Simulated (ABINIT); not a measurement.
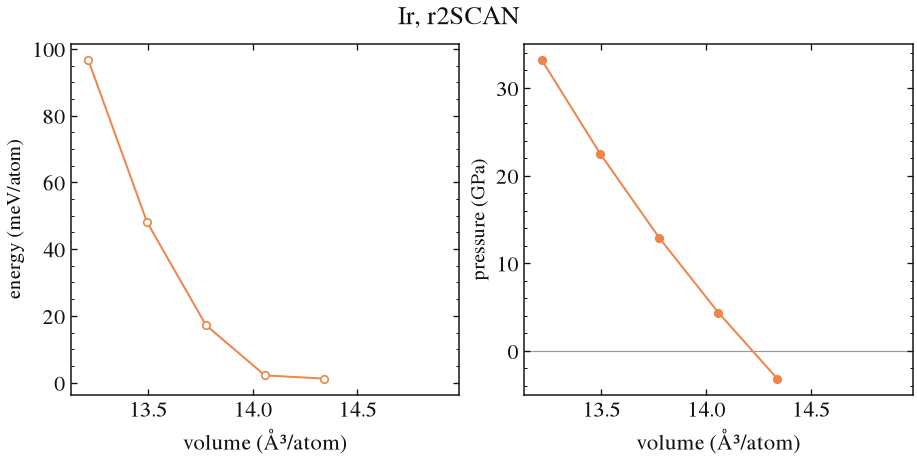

The plot gives the computed energy and pressure against volume for Ir, space group Fm-3m (No. 225).

Cell as given: a = 2.709 Å, b = 2.709 Å, c = 2.709 Å, α = 60.00°, β = 60.00°, γ = 60.00°; 1 atom.

Method: plane-wave DFT, no spin polarisation; energies at scaled volumes of the given cell, shape and fractions fixed, counted from the fit's minimum, third-order Birch-Murnaghan fit (ABINIT 10.8.3). Level: r2SCAN.

```json
{"setting": "k mesh", "value": "10×10×10"}
{"setting": "occupations", "value": "Fermi–Dirac"}
{"setting": "smearing width", "value": "0.05 eV"}
{"setting": "potentials", "value": "unnamed-code NC r2SCAN"}
{"setting": "wave cutoff", "value": "1116 eV"}
```

The points at volume 14.62 Å³/atom and 14.90 Å³/atom are left out of the plot. What values does the calculation give there?

| volume (Å³/atom) | energy (meV/atom) | pressure (GPa) |
| --- | --- | --- |
| 14.62 | 12.71 | −9.85 |
| 14.90 | 35.28 | −15.78 |

Note: pressures at fixed basis lie under the slope of the energies.

The r2SCAN equation of state behind this needed 5.6 min of wall time on 4 MPI ranks of Arm Neoverse V2. The command was `mpirun --bind-to none -np 4 abinit run.abi > log 2>&1`. The host was shared, so the time is rough.
